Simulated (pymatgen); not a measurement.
# Neutron powder lines of NdCo₅

NdCo₅ is hexagonal, space group P6/mmm (No. 191). What is shown is a simulation from the crystal structure: neutrons of 1.909 Å, from 0° to 115°, kinematic theory, the atoms at rest. Lines under 1 % of the strongest are left out.

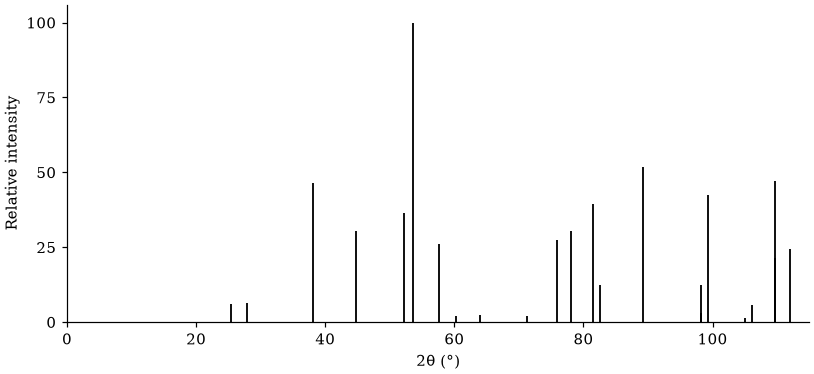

**What d belongs to the highest line, at 2θ = 53.60°?** d = λ / (2 sin θ) = 1.9090 / (2 × sin 26.800°) = 2.117 Å; the planes are (111).

**Where would the line at 57.64° stand with neutrons of 2.4 Å?** The spacing stays at 1.980 Å, so sin θ = 2.4 / (2 × 1.980) = 0.6061 and 2θ = 74.6°.

**(220) stands at 99.30° and (002) at 57.64°. What are a and c of this hexagonal cell?** (220) gives a = d√(4(h² + hk + k²)/3) = 1.252 × 4.000 = 5.01 Å; (002) gives c = 2d = 2 × 1.980 = 3.96 Å.

Measured cost: 1.4 s on 1 thread of Arm Neoverse V1, shared host (pymatgen, neutron powder pattern, NdCo5).
